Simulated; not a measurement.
**Atomic calculation for Rf⁶⁺**

- system: Rf⁶⁺ (Z = 104, 98 electrons) in the configuration [Rn] 5f11 7s1 (high spin).
- method: scalar-relativistic Kohn-Sham, r2SCAN, spin-polarised, spherical densities, finite nucleus (the in-house radial solver)

Input file:
```
Z 104
configuration [Rn] 5f11 7s1
relativity scalar-relativistic
functional r2scan,r2scan
spin polarised
nucleus finite rms 5.9532 fm
c 137.035999084
```

Energies in input and log are in hartree, lengths in bohr (the nuclear radius in fm).

Hardware: 1 CPU thread, shared host.

Output:
```
1s      1   1.0000       -5802.76501713
2s      1   1.0000       -1144.59302920
2p      1   3.0000        -902.48891528
3s      1   1.0000        -303.19439411
3p      1   3.0000        -237.60615423
3d      1   5.0000        -191.17383415
4s      1   1.0000         -85.48963784
4p      1   3.0000         -64.13013316
4d      1   5.0000         -46.34716075
4f      1   7.0000         -28.87562945
5s      1   1.0000         -22.92163322
5p      1   3.0000         -16.02000423
5d      1   5.0000          -9.75503851
5f      1   7.0000          -3.91661696
6s      1   1.0000          -5.97572622
6p      1   3.0000          -4.12427504
7s      1   1.0000          -2.28124766
1s      2   1.0000       -5802.76408583
2s      2   1.0000       -1144.59221436
2p      2   3.0000        -902.48780430
3s      2   1.0000        -303.16198433
3p      2   3.0000        -237.57074982
3d      2   5.0000        -191.14620864
4s      2   1.0000         -85.47409677
4p      2   3.0000         -64.12094791
4d      2   5.0000         -46.33475085
4f      2   7.0000         -28.84841760
5s      2   1.0000         -22.83970433
5p      2   3.0000         -15.91085343
5d      2   5.0000          -9.63222772
5f      2   4.0000          -3.79973385
6s      2   1.0000          -5.89906192
6p      2   3.0000          -4.07366459
7s      2   0.0000          -2.14743741
Etot -38455.88542216612
Ekin 48105.95296954086
Encl -99669.12762751643
Eh 13696.164916518901
Exc -588.8756807094497
err 7.068923617647203e-06
it 12
```

Orbitals:

```
orbital  occupation  energy (eV)  ⟨r⟩ (bohr)  outer maximum (bohr)
  1s up           1    −157901.3     0.01124               0.00635
1s down           1    −157901.3     0.01124               0.00635
  2s up           1     −31146.0     0.04711                0.0395
2s down           1     −31145.9     0.04711                0.0395
  2p up           3     −24558.0     0.04576                0.0352
2p down           3     −24557.9     0.04576                0.0352
  3s up           1      −8250.3      0.1221                 0.113
3s down           1      −8249.5      0.1221                 0.113
  3p up           3      −6465.6      0.1294                 0.119
3p down           3      −6464.6      0.1294                 0.119
  3d up           5      −5202.1      0.1188                0.0981
3d down           5      −5201.4      0.1187                0.0981
  4s up           1      −2326.3      0.2613                 0.250
4s down           1      −2325.9      0.2614                 0.250
  4p up           3      −1745.1      0.2871                 0.274
4p down           3      −1744.8      0.2872                 0.274
  4d up           5      −1261.2      0.2967                 0.276
4d down           5      −1260.8      0.2966                 0.276
  4f up           7     −785.746      0.2850                 0.235
4f down           7     −785.005      0.2850                 0.235
  5s up           1     −623.729      0.5266                 0.506
5s down           1     −621.500      0.5257                 0.506
  5p up           3     −435.927      0.5989                 0.570
5p down           3     −432.956      0.5980                 0.569
  5d up           5     −265.448      0.6819                 0.630
5d down           5     −262.106      0.6815                 0.629
  6s up           1     −162.608       1.096                  1.03
6s down           1     −160.522       1.102                  1.03
  6p up           3     −112.227       1.325                  1.22
6p down           3     −110.850       1.326                  1.23
  5f up           7     −106.577      0.8639                 0.725
5f down           4     −103.396      0.8684                 0.726
  7s up           1      −62.076       2.261                  2.17
7s down           0      −58.435       2.266                  2.16
```

Slater integrals of the outer shells (hartree):

```
 integral   value
F0(7s,7s)  0.3969
F0(7s,5f)  0.4973
G3(7s,5f)  0.0309
F0(7s,6p)  0.4673
G1(7s,6p)  0.0583
F0(7s,6s)  0.4822
G0(7s,6s)  0.0265
F0(5f,5f)  1.0452
```

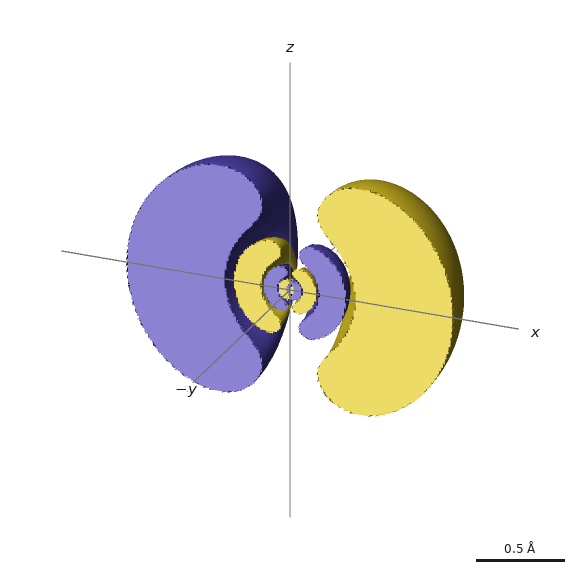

Fig. 1: The 6p(x) orbital of up spin. The radial function comes from the spherical calculation and is multiplied by a real spherical harmonic; the overall sign is chosen so that the largest lobe of P(r) is positive; at the scalar-relativistic level it is the large component. The surface of constant |ψ| that holds about 80 % of the electron is drawn, yellow where ψ is positive and blue where it is negative, with the half in front of the xz plane cut away and the cut face painted. It has the nodal plane yz and 4 radial nodes, at r = 0.0503, 0.142, 0.321 and 0.702 bohr. The outermost maximum of P² lies at 1.22 bohr, ⟨r⟩ = 1.33 bohr, 90 % of the charge lies within 1.88 bohr, and the eigenvalue is −112.2 eV, with 3 electrons in the shell for this spin.

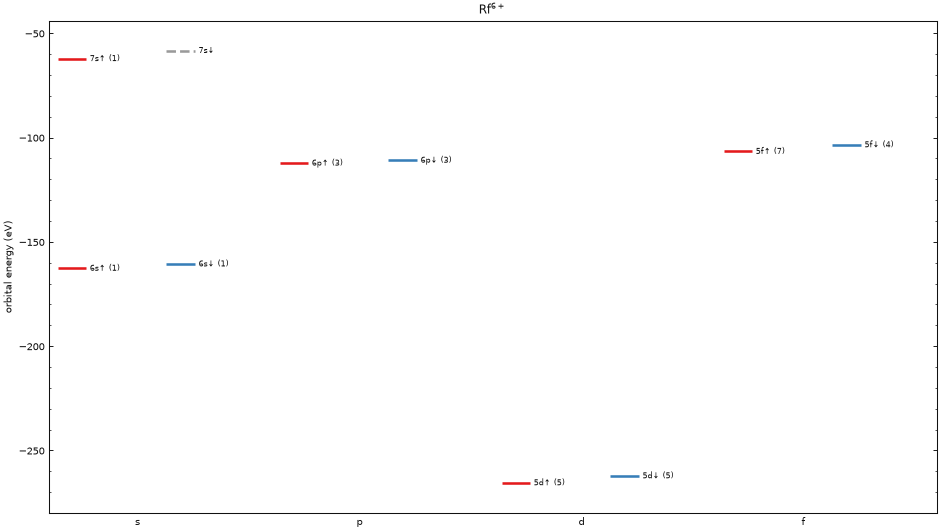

Fig. 2: The outer levels are drawn (occupations in brackets, up spins at the left of each column and down spins at the right, empty levels dashed). The highest occupied level is 7s up at −62.1 eV. The highest 7 occupied levels, from the top down, are 7s up (−62.1 eV), 5f down (−103.4 eV), 5f up (−106.6 eV), 6p down (−110.9 eV), 6p up (−112.2 eV), 6s down (−160.5 eV), 6s up (−162.6 eV). The lowest empty level drawn is 7s down at −58.4 eV. The largest exchange splitting (down less up) among the shells drawn in both spins is that of 7s, 3.64 eV.

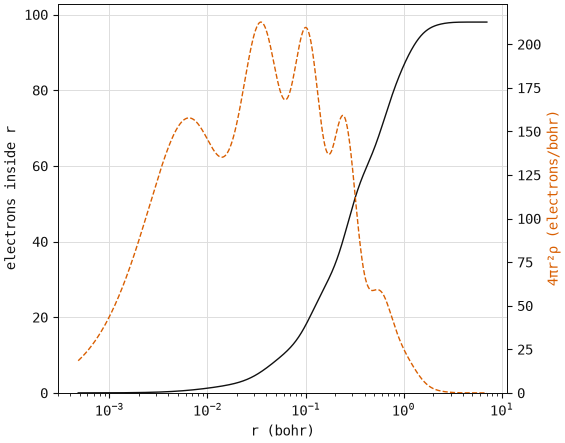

Fig. 3: The number of electrons inside radius r (solid) and the radial density 4πr²ρ (dashed). The count levels off at 98 electrons. Half of them lie within 0.299 bohr, 90 % within 1.07 bohr and 99 % within 2.09 bohr. The radial density has minima at 0.0140, 0.0622, 0.173 and 0.478 bohr, where the count stands at 1.8, 10.7, 30.2 and 63.3; these part the shells that the density resolves.

Summary:

- outcome: converged
- total energy: −38455.8854 hartree
- kinetic energy: 48105.9530 hartree
- electron–nucleus energy: −99669.1276 hartree
- Hartree energy: 13696.1649 hartree
- exchange–correlation energy: −588.875681 hartree
- radius at density 0.001 e/bohr³: 3.38 bohr
- SCF iterations: 12

Time and hardware: the run behind this needed 0.41 s (wall time) on one thread (processor not recorded).
